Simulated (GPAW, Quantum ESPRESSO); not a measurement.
**Near-edge structure at the In K edge of CaIn (Pm-3m)**

Aim: the In K edge of CaIn (Pm-3m) by two routes, a Lanczos recursion (XSpectra) and a sum over empty bands (GPAW), to see which features are robust.

Program: Quantum ESPRESSO 7.5. Level of theory: core-hole supercells, plane-wave PAW LDA (first program; GPAW 26.7.0 follows as the second). Results are calculated unless marked as measured.

## Step 1: The structure

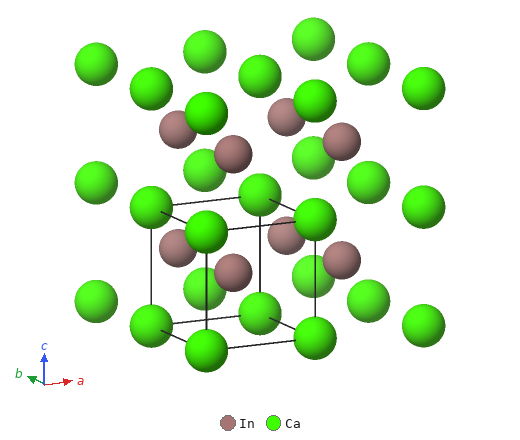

The starting structure, seen from a free direction (indium brown, calcium green). 2×2×2 cells are drawn. Some periodic images of atoms are drawn too.

Structure file:

```cif
data_structure
_symmetry_space_group_name_H-M 'Pm-3m'
_symmetry_Int_Tables_number 221
_cell_length_a 3.8434
_cell_length_b 3.8434
_cell_length_c 3.8434
_cell_angle_alpha 90.000
_cell_angle_beta 90.000
_cell_angle_gamma 90.000
_cell_volume 56.77
loop_
_atom_site_label
_atom_site_type_symbol
_atom_site_symmetry_multiplicity
_atom_site_Wyckoff_symbol
_atom_site_fract_x
_atom_site_fract_y
_atom_site_fract_z
_atom_site_occupancy
In1 In 1 b 0.50000 0.50000 0.50000 1
Ca1 Ca 1 a 0.00000 0.00000 0.00000 1
```

## Step 2: Ground state of the crystal (Quantum ESPRESSO)

A plain self-consistent run shows whether there is a gap, which decides the set-up of the core-hole run.

The PAW data sets are made with ld1.x, with reconstruction data.

Input file scf.in:

```
&control
   calculation='scf', prefix='x', pseudo_dir='../pp', outdir='tmp', tprnfor=.true.
/
&system
   ibrav=0, nat=2, ntyp=2, nbnd=16
   ecutwfc=45, ecutrho=310
   occupations='smearing', smearing='mv', degauss=0.015
/
&electrons
   conv_thr=2.0e-08, electron_maxstep=120
   mixing_beta=0.5
/
ATOMIC_SPECIES
In3 1.0 In.lda-dn-kjpaw.UPF
Ca 1.0 Ca.lda-spn-kjpaw.UPF
CELL_PARAMETERS angstrom
  3.84336532 0.00000000 0.00000000
  0.00000000 3.84336532 0.00000000
  0.00000000 0.00000000 3.84336532
ATOMIC_POSITIONS crystal
In3  0.50000000 0.50000000 0.50000000
Ca   0.00000000 0.00000000 0.00000000
K_POINTS automatic
7 7 7 0 0 0
```

Command:

```
$ OMP_NUM_THREADS=1 mpirun --oversubscribe --bind-to none -np 4 pw.x -nk 4 -in scf.in > scf.out
```

Output:

```text
     [... banner and references ...]
using ibrav=0 with symmetry is DISCOURAGED, use correct ibrav instead

     G-vector sticks info
     --------------------

     Using Slab Decomposition

     bravais-lattice index     =            0
     lattice parameter (alat)  =       7.2629  a.u.
     unit-cell volume          =     383.1172 (a.u.)^3
     number of atoms/cell      =            2
     number of atomic types    =            2
     number of electrons       =        23.00
     number of Kohn-Sham states=           16
     kinetic-energy cutoff     =      45.0000  Ry
     charge density cutoff     =     310.0000  Ry
     scf convergence threshold =      2.0E-08
     mixing beta               =       0.5000
     number of iterations used =            8  plain     mixing
     Exchange-correlation= SLA  PZ   NOGX NOGC
                           (   1   1   0   0   0   0   0)

     celldm(1)=   7.262908  celldm(2)=   0.000000  celldm(3)=   0.000000
     celldm(4)=   0.000000  celldm(5)=   0.000000  celldm(6)=   0.000000

     crystal axes: (cart. coord. in units of alat)
               a(1) = (   1.000000   0.000000   0.000000 )
               a(2) = (   0.000000   1.000000   0.000000 )
               a(3) = (   0.000000   0.000000   1.000000 )

     reciprocal axes: (cart. coord. in units 2 pi/alat)
               b(1) = (  1.000000  0.000000  0.000000 )
               b(2) = (  0.000000  1.000000  0.000000 )
               b(3) = (  0.000000  0.000000  1.000000 )

     PseudoPot. #1 for In:     Pseudo is Projector augmented-wave + core cor, Zval = 13.0

     PseudoPot. #2 for Ca:     Pseudo is Projector augmented-wave + core cor, Zval = 10.0

     atomic species   valence    mass     pseudopotential
     In3              13.00     1.00000     In( 1.00)
     Ca               10.00     1.00000     Ca( 1.00)

     48 Sym. Ops., with inversion, found

   Cartesian axes

     site n.     atom                  positions (alat units)
         1        In3    tau(   1) = (   0.5000000   0.5000000   0.5000000  )
         2        Ca     tau(   2) = (   0.0000000   0.0000000   0.0000000  )

     number of k points=    20  Marzari-Vanderbilt smearing, width (Ry)=  0.0150
                       cart. coord. in units 2pi/alat
        k(    1) = (   0.0000000   0.0000000   0.0000000), wk =   0.0058309
        k(    2) = (   0.0000000   0.0000000   0.1428571), wk =   0.0349854
        k(    3) = (   0.0000000   0.0000000   0.2857143), wk =   0.0349854
        k(    4) = (   0.0000000   0.0000000   0.4285714), wk =   0.0349854
        k(    5) = (   0.0000000   0.1428571   0.1428571), wk =   0.0699708
[...]
k(   18) = (   0.2857143   0.2857143   0.4285714), wk =   0.1399417
        k(   19) = (   0.2857143   0.4285714   0.4285714), wk =   0.1399417
        k(   20) = (   0.4285714   0.4285714   0.4285714), wk =   0.0466472

     Dense  grid:    35513 G-vectors     FFT dimensions: (  45,  45,  45)

     Smooth grid:    15515 G-vectors     FFT dimensions: (  32,  32,  32)

     Initial potential from superposition of free atoms

     starting charge      22.9931, renormalised to      23.0000
     Starting wfcs are   17 randomized atomic wfcs
     Checking if some PAW data can be deallocated...

     per-process dynamical memory:    54.3 Mb

     Self-consistent Calculation

     iteration #  1     ecut=    45.00 Ry     beta= 0.50
     Davidson diagonalization with overlap
     ethr =  1.00E-02,  avg # of iterations =  9.2

     Threshold (ethr) on eigenvalues was too large:
     Diagonalizing with lowered threshold

     Davidson diagonalization with overlap
     ethr =  5.89E-05,  avg # of iterations = 12.2

     total energy              =    -530.60149968 Ry
     estimated scf accuracy    <       0.01551700 Ry

     iteration #  2     ecut=    45.00 Ry     beta= 0.50
     Davidson diagonalization with overlap
     ethr =  6.75E-05,  avg # of iterations =  2.4

     total energy              =    -530.60471382 Ry
     estimated scf accuracy    <       0.00138413 Ry

     iteration #  3     ecut=    45.00 Ry     beta= 0.50
     Davidson diagonalization with overlap
     ethr =  6.02E-06,  avg # of iterations =  7.2

     total energy              =    -530.60485360 Ry
     estimated scf accuracy    <       0.00036605 Ry

     iteration #  4     ecut=    45.00 Ry     beta= 0.50
     Davidson diagonalization with overlap
     ethr =  1.59E-06,  avg # of iterations =  6.0

     total energy              =    -530.60489795 Ry
     estimated scf accuracy    <       0.00002764 Ry

     iteration #  5     ecut=    45.00 Ry     beta= 0.50
     Davidson diagonalization with overlap
     ethr =  1.20E-07,  avg # of iterations =  4.4

     total energy              =    -530.60490799 Ry
     estimated scf accuracy    <       0.00000103 Ry

     iteration #  6     ecut=    45.00 Ry     beta= 0.50
     Davidson diagonalization with overlap
     ethr =  4.46E-09,  avg # of iterations =  5.8

     total energy              =    -530.60490908 Ry
     estimated scf accuracy    <       0.00000079 Ry

     iteration #  7     ecut=    45.00 Ry     beta= 0.50
     Davidson diagonalization with overlap
     ethr =  3.45E-09,  avg # of iterations =  1.1

     total energy              =    -530.60490885 Ry
     estimated scf accuracy    <       0.00000033 Ry

     iteration #  8     ecut=    45.00 Ry     beta= 0.50
     Davidson diagonalization with overlap
     ethr =  1.45E-09,  avg # of iterations =  4.2

     total energy              =    -530.60490900 Ry
     estimated scf accuracy    <       0.00000011 Ry

     iteration #  9     ecut=    45.00 Ry     beta= 0.50
     Davidson diagonalization with overlap
     ethr =  4.64E-10,  avg # of iterations =  2.6

     End of self-consistent calculation

          k = 0.0000 0.0000 0.0000 (  1935 PWs)   bands (ev):

   -32.5618 -13.7836 -13.7836 -13.7836  -5.8880  -5.8880  -5.8124  -5.8124
    -5.8124   0.9174   9.5267   9.5269  11.2924  11.2924  11.2924  12.3925

          k = 0.0000 0.0000 0.1429 (  1951 PWs)   bands (ev):

   -32.5605 -13.8043 -13.7822 -13.7822  -5.8865  -5.8688  -5.8170  -5.8170
    -5.8115   1.1353   8.6715   9.6051  10.8837  10.8837  11.2217  12.9884

          k = 0.0000 0.0000 0.2857 (  1956 PWs)   bands (ev):

   -32.5577 -13.8504 -13.7790 -13.7790  -5.8827  -5.8271  -5.8271  -5.8253
[...]
k = 0.0000 0.0000 0.4286 (  1952 PWs)   bands (ev):

[...]
k = 0.0000 0.1429 0.1429 (  1945 PWs)   bands (ev):

[...]
k = 0.2857 0.2857 0.4286 (  1947 PWs)   bands (ev):

[...]
k = 0.2857 0.4286 0.4286 (  1950 PWs)   bands (ev):

[...]
-5.7332   4.2783   7.1151   7.1379   9.1587  10.4234  11.5009  11.5210

          k = 0.4286 0.4286 0.4286 (  1944 PWs)   bands (ev):

   -32.5432 -13.8607 -13.8606 -13.8606  -5.8683  -5.8643  -5.8643  -5.7325
    -5.7325   5.0263   7.0994   7.0994   7.7873  11.3424  11.5978  11.5979

     the Fermi energy is     8.1789 ev

!    total energy              =    -530.60490901 Ry
     total all-electron energy =    -13110.737900 Ry
     estimated scf accuracy    <          5.4E-09 Ry
     smearing contrib. (-TS)   =       0.00017578 Ry
     internal energy E=F+TS    =    -530.60508479 Ry

     The total energy is F=E-TS. E is the sum of the following terms:
     one-electron contribution =     -67.81848473 Ry
     hartree contribution      =      48.18021432 Ry
     xc contribution           =     -57.42532462 Ry
     ewald contribution        =    -133.79439668 Ry
     one-center paw contrib.   =    -319.74709309 Ry

     convergence has been achieved in   9 iterations

     Forces acting on atoms (cartesian axes, Ry/au):

     atom    1 type  1   force =     0.00000000    0.00000000    0.00000000
     atom    2 type  2   force =     0.00000000    0.00000000    0.00000000

     Total force =     0.000000     Total SCF correction =     0.000000

     XML data file, charge density, pseudopotentials, collected wavefunctions

=------------------------------------------------------------------------------=
   JOB DONE.
=------------------------------------------------------------------------------=
```

Run time: 3.8 s. Hardware: 4 MPI ranks of Arm Neoverse V2, shared host; peak memory 0.09 GiB; 15 s of CPU time.

Absorbing atoms carry a label of their own (element plus a letter or digit), as the spectrum program needs them as separate species.

On this mesh the highest filled and lowest empty levels lie 0.46 eV apart, but the smearing tails reach them, so the set-up went on as for a metal, with the excited electron kept in a neutral cell.

## Step 3: Spectrum without a core hole, In atom 1 (Quantum ESPRESSO)

Without a hole the spectrum is the empty density of states of the right symmetry on the absorber, weighted by matrix elements. It needs only the small cell and serves as the baseline.

The absorber has 8 Ca at 3.33 Å and 6 In at 3.84 Å (cube and octahedron, as in bcc, site symmetry m-3m).

Input file xspectra.in:

```
&input_xspectra
   calculation='xanes_dipole', edge='K'
   prefix='x', outdir='tmp', xiabs=1, xe0=8.1789
   xonly_plot=.false., x_save_file='xanes.sav'
   xniter=3000, xcheck_conv=20, xerror=0.005
   xcoordcrys=.false., xepsilon(1)=1, xepsilon(2)=0, xepsilon(3)=0
/
&plot
   xnepoint=501, xemin=-10, xemax=70, terminator=.true., cut_occ_states=.true.
   xgamma=0.4
/
&pseudos
   filecore='../In.wfc'
/
&cut_occ
   cut_desmooth=0.1, cut_stepl=0.05, cut_stepu=0.05, cut_ierror=1e-5
/
6 6 6 0 0 0
```

Command:

```
$ OMP_NUM_THREADS=1 mpirun --oversubscribe --bind-to none -np 4 xspectra.x -nk 4 -in xspectra.in > xspectra.out
```

Output:

```text
     [... banner and references ...]
Reading input_file

     calculation: xanes_dipole

     xepsilon  [cartesian coordinates]:   1.000000   0.000000   0.000000

     xonly_plot: FALSE
        => complete calculation: Lanczos + spectrum plot

     filecore (core-wavefunction file): ../In.wfc

     main plot parameters:
        cut_occ_states: TRUE
        gamma_mode:  constant
        -> using xgamma [eV]:  0.40
        xemin [eV]: -10.00
        xemax [eV]:  70.00
        xnepoint:  501
        xe0 [eV]:   8.178900 (energy zero read in input file)

[...]
x_save_file name:
     ->  xanes.sav
     x_save_file version:  2

     ... End STEP 1 ...

     ... Begin STEP 2 ...

     The spectrum is calculated using the following parameters:
        xe0 [eV]:    8.1789
        the occupied states are elimintate from the spectrum
        xemin [eV]: -10.00
        xemax [eV]:  70.00
        xnepoint:  501
        constant broadening parameter [eV]:    0.400
        Core level energy [eV]: -0.2794E+05
         (from electron binding energy of neutral atoms in X-ray data booklet)

     Cross-section successfully written in xanes.dat

     ... End STEP 2 ...

                                END JOB XSpectra
```

Elapsed: 13 s, on 4 MPI ranks; peak memory 0.08 GiB; 51 s of CPU time.

The core hole lives too briefly for so narrow a line (tabulated full width 7.9 eV). The run keeps xgamma small, and the tables are broadened afterwards: Lorentzian half width 3.96 eV (not a setting of the program: the run's 0.4 eV curve was folded afterwards with a further Lorentzian).

The In K spectrum, In atom 1, no core hole (energy from the energy zero of the input (xe0, at the border of filled and empty states); intensity scaled to a mean of 1 over the first 20 eV; folded afterwards to Lorentzian half width 3.96 eV; the points at xe0, where the cut of filled states can leave a spike, are interpolated):

```tsv
E (eV)	intensity
-2.0	0.41
-0.5	0.54
1.0	0.68
2.5	0.79
4.0	0.88
5.5	0.97
7.0	1.05
8.5	1.08
10.0	1.09
11.5	1.08
13.0	1.07
14.5	1.07
16.0	1.09
17.5	1.11
19.0	1.11
20.5	1.10
22.0	1.10
23.5	1.11
25.0	1.13
26.5	1.16
28.0	1.18
29.5	1.18
31.0	1.14
```

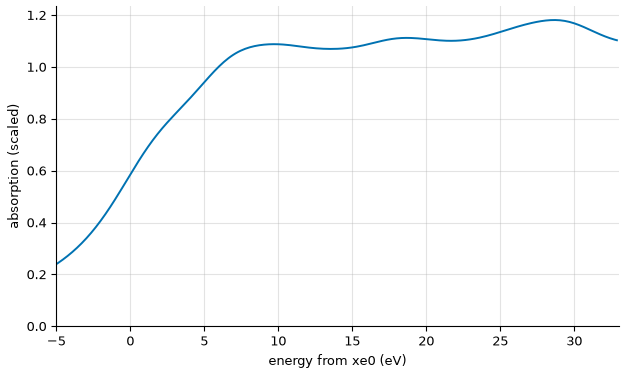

The In K edge, In atom 1, no core hole: main maxima at 9.7 and 28.7 eV.

Main maxima below 30 eV (height): 9.7 eV (1.09) and 28.7 eV (1.18). A K edge sees empty p states on the absorber.

## Step 4: Supercell without a hole, the energy reference (Quantum ESPRESSO)

The photon energy needs a difference of total energies, so the cell and mesh of the coming hole run are first run without a hole.

Input file scf.in:

```
&control
   calculation='scf', prefix='x', pseudo_dir='../pp', outdir='tmp', tprnfor=.true.
/
&system
   ibrav=0, nat=4, ntyp=2, nbnd=28
   ecutwfc=45, ecutrho=310
   occupations='smearing', smearing='mv', degauss=0.015
/
&electrons
   conv_thr=4.0e-08, electron_maxstep=120
   mixing_beta=0.5
/
ATOMIC_SPECIES
In 1.0 In.lda-dn-kjpaw.UPF
Ca 1.0 Ca.lda-spn-kjpaw.UPF
CELL_PARAMETERS angstrom
  3.84336532 0.00000000 3.84336532
  0.00000000 3.84336532 3.84336532
  -3.84336532 -3.84336532 0.00000000
ATOMIC_POSITIONS crystal
In   0.25000000 0.25000000 0.75000000
In   0.75000000 0.75000000 0.25000000
Ca   0.00000000 0.00000000 0.00000000
Ca   0.50000000 0.50000000 0.50000000
K_POINTS automatic
6 6 6 0 0 0
```

Command:

```
$ OMP_NUM_THREADS=1 mpirun --oversubscribe --bind-to none -np 4 pw.x -nk 4 -in scf.in > scf.out
```

Output:

```text
     [... banner and references ...]
[banner, memory and clock lines left out]
Found identity + ( -0.5000 -0.5000  0.5000) symmetry
     This is a supercell, fractional translations are disabled
     using ibrav=0 with symmetry is DISCOURAGED, use correct ibrav instead

     G-vector sticks info

     bravais-lattice index     =            0
     lattice parameter (alat)  =      10.2713  a.u.
     unit-cell volume          =     766.2343 (a.u.)^3
[...]
convergence has been achieved in  10 iterations

     Forces acting on atoms (cartesian axes, Ry/au):

     atom    1 type  1   force =     0.00000000   -0.00000000    0.00000000
     atom    2 type  1   force =    -0.00000000    0.00000000   -0.00000000
     atom    3 type  2   force =     0.00000000    0.00000000    0.00000000
     atom    4 type  2   force =    -0.00000000   -0.00000000    0.00000000

     Total force =     0.000000     Total SCF correction =     0.000000

     XML data file, charge density, pseudopotentials, collected wavefunctions
[key lines of the parts left out:]
!    total energy              =   -1061.20638714 Ry
the Fermi energy is     8.3722 ev
```

Run time: 15 s. Hardware: 4 MPI ranks; peak memory 0.15 GiB.

Reference energy: -356761.306 eV with the cores included.

## Step 5: The atom with a core hole (Quantum ESPRESSO)

The final state has one core electron fewer, so a PAW data set is made for an atom with that hole.

Input file In.lda-dn-kjpaw-1sch.ld1.in:

```
&input
   title='In', zed=49., rel=1, iswitch=3, dft='PZ',
   config='1s1 2s2 2p6 3s2 3p6 3d10 4s2 4p6 5s2 5p2 4d10'
/
&inputp
   file_pseudopw='In.lda-dn-kjpaw-1sch.UPF', author='',
   lpaw=.true.,
   pseudotype=3,
   lloc=-1,
   rcloc=1.9,
   which_augfun='PSQ',
   rmatch_augfun_nc=.true.,
   nlcc=.true.,
   new_core_ps=.true.,
   rcore=1.2,
   tm=.true.,
   zval=14,
   lgipaw_reconstruction=.true., use_paw_as_gipaw=.true.
/
6
5S  1  0  2.00  0.00  1.80  2.00  0.0
5S  1  0  0.00  3.00  1.80  2.00  0.0
5P  2  1  2.00  0.00  1.90  2.50  0.0
5P  2  1  0.00  6.00  1.90  2.50  0.0
4D  3  2  10.00  0.00  1.40  1.70  0.0
4D  3  2  0.00  5.00  1.40  1.70  0.0
```

Command:

```
$ ld1.x < In.lda-dn-kjpaw-1sch.ld1.in > In.lda-dn-kjpaw-1sch.ld1.out
```

Output:

```text
     [... banner and references ...]
PAW data will be used for GIPAW calculation
     --------------------------- All-electron run ----------------------------

     In
     scalar relativistic calculation

     atomic number is 49.00
     dft =PZ   lsd =0 sic =0 latt =0  beta=0.20 tr2=1.0E-14
     Exchange-correlation= PZ
                           (   1   1   0   0   0   0   0)
     mesh =1241 r(mesh) = 100.30140 a.u. xmin = -7.00 dx = 0.01250
     1 Ry =  13.60569312 eV, c = 137.03599908

     n l     nl                  e(Ry)          e(Ha)          e(eV)
     1 0     1S 1( 1.00)     -2084.6193     -1042.3097    -28362.6907
     2 0     2S 1( 2.00)      -317.4475      -158.7237     -4319.0931
     2 1     2P 1( 6.00)      -288.3045      -144.1523     -3922.5831
[...]
3 2     3D 1(10.00)       -34.9086       -17.4543      -474.9561
[...]
4 2     4D 1(10.00)        -1.9202        -0.9601       -26.1251

     final scf error:  8.8E-15 reached in  46 iterations

     Etot =   -9693.024261 Ry,   -4846.512130 Ha, -131880.313523 eV

     Ekin =   10032.234067 Ry,    5016.117034 Ha,  136495.498058 eV
     Encl =  -23921.665279 Ry,  -11960.832640 Ha, -325470.836777 eV
     Eh   =    4475.232259 Ry,    2237.616130 Ha,   60888.636773 eV
     Exc  =    -278.825308 Ry,    -139.412654 Ha,   -3793.611577 eV

     normalization and overlap integrals

     s(1S/1S) =  1.000000  <r> =   0.0295  <r2> =    0.0012  r(max) =   0.0192
     s(1S/2S) = -0.012882
     s(1S/3S) = -0.005388
     s(1S/4S) = -0.002409
[...]
s(2S/2S) =  1.000000  <r> =   0.1268  <r2> =    0.0189  r(max) =   0.1076
[...]
s(2P/2P) =  1.000000  <r> =   0.1099  <r2> =    0.0147  r(max) =   0.0849
[...]
Encl =  -23921.665279 Ry,  -11960.832640 Ha, -325470.836777 eV
     Eh   =    4475.232259 Ry,    2237.616130 Ha,   60888.636773 eV
     Exc  =    -278.825308 Ry,    -139.412654 Ha,   -3793.611577 eV

     normalization and overlap integrals

[...]
s(3S/5S) = -0.000299
[...]
s(3P/5P) = -0.000195
     s(3D/3D) =  1.000000  <r> =   0.3146  <r2> =    0.1175  r(max) =   0.2517
     s(3D/4D) = -0.000526
     s(4S/4S) =  1.000000  <r> =   0.8239  <r2> =    0.7687  r(max) =   0.7469
     s(4S/5S) = -0.000186
     s(4P/4P) =  1.000000  <r> =   0.8868  <r2> =    0.8996  r(max) =   0.7852
     s(4P/5P) = -0.000119
     s(5S/5S) =  1.000000  <r> =   2.4028  <r2> =    6.6024  r(max) =   2.0303
     s(5P/5P) =  1.000000  <r> =   3.2180  <r2> =   12.1293  r(max) =   2.5426
     s(4D/4D) =  1.000000  <r> =   1.0989  <r2> =    1.4388  r(max) =   0.8897

     ------------------------ End of All-electron run ------------------------

     ---------------------- Testing the pseudopotential ----------------------

     In
     scalar relativistic calculation

     atomic number is 49.00   valence charge is 14.00
     dft = SLA  PZ   NOGX NOGC   lsd =0 sic =0 latt =0  beta=0.20 tr2=1.0E-14
     mesh =1241 r(mesh) = 100.30140 xmin = -7.00 dx = 0.01250

     n l     nl             e AE (Ry)        e PS (Ry)    De AE-PS (Ry)
     1 0     5S   1( 2.00)       -0.78260       -0.78260        0.00000
     2 1     5P   1( 2.00)       -0.28622       -0.28622        0.00000
     3 2     4D   1(10.00)       -1.92016       -1.92016        0.00000

     eps = 5.8E-16  iter =  4

     Etot =   -9693.024261 Ry,   -4846.512130 Ha, -131880.313523 eV
     Etotps =  -391.239720 Ry,    -195.619860 Ha,   -5323.087568 eV

     Ekin =     258.038315 Ry,     129.019157 Ha,    3510.790127 eV
     Encl =    -491.358743 Ry,    -245.679371 Ha,   -6685.276270 eV
     Ehrt =     120.906007 Ry,      60.453004 Ha,    1645.010031 eV
     Ecxc =    -278.825299 Ry,    -139.412650 Ha,   -3793.611457 eV
     (Ecc =     -23.858542 Ry,     -11.929271 Ha,    -324.612007 eV)

     ---------------------- End of pseudopotential test ----------------------
```

Run time: 0.8 s. Hardware: 1 MPI rank; peak memory 0.13 GiB.

Removing the core electron and adding it to the valence shell costs the free atom 28025.9 eV.

[end of part 1 of 4]

[Banner, clock and machine lines of the logs are left out without a mark of their own.]

[Logs are printed without paths, hosts, clocks, repeated set-up lines and the standing remarks that a program may print on its own settings, such as how far it seeks lower states.]

[Hosts, paths, dates, database ids (printed as entryN), source tags and the programs' standing remarks are cut or masked in the printed files.]

[Lists of maxima count a maximum above −3 eV only where it reaches 4 % of the highest in the window and stands out from its surroundings by 2 % of it (1.5 % where it reaches 55 %); shoulders and weaker maxima are passed over, and of the rest the first, up to two pre-edge ones and the few strongest are named.]
